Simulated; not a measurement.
# CsPbCl₃ and CsPbBr₃ side by side

CsPbCl₃ and CsPbBr₃ in one structure type (Pm3̄m), both from a PBEsol calculation by the program. They differ in one element alone, Cl and Br, which stand in one column of the periodic table. Each panel has its zero at its own valence-band top.

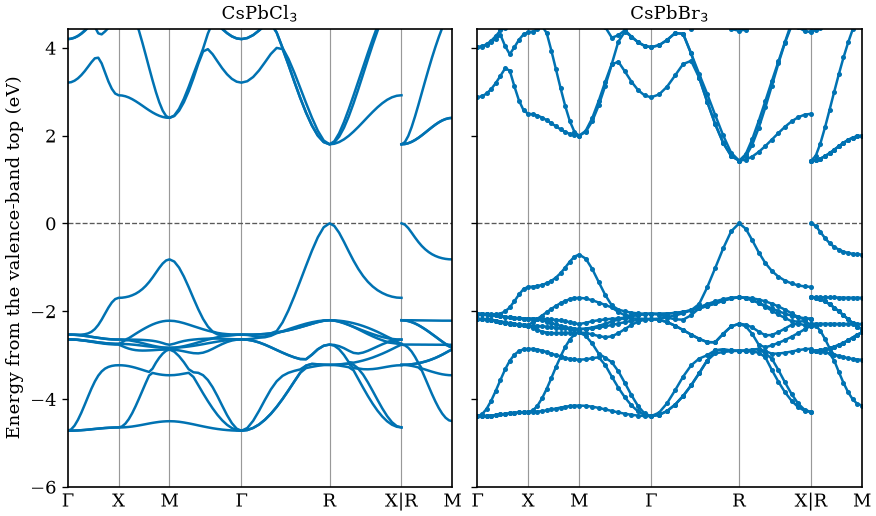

| compound | a (Å) | gap on the path (eV) | kind | valence top | conduction bottom |
| --- | --- | --- | --- | --- | --- |
| CsPbCl₃ | 5.61 | 1.80 | direct | R | R |
| CsPbBr₃ | 5.87 | 1.43 | direct | R | R |

From CsPbCl₃ to CsPbBr₃ the gap falls, from 1.80 to 1.43 eV. Both gaps are direct on this path. Spin–orbit coupling is left out, which matters most for the heaviest of them.

Wall times of the underlying runs (SCF, bands and DOS, PBEsol, 5 atoms, k-mesh 6×6×6, cutoff 420 eV, dense mesh 8×8×8), on shared hosts:

| formula | hardware | wall time |
| --- | --- | --- |
| CsPbCl3 | 4 threads of Intel Xeon Platinum 8375C at 2.90GHz (Ice Lake) | 9.4 s |
| CsPbBr3 | 4 threads of AMD EPYC 9R14 (Zen 4) | 5.3 s |
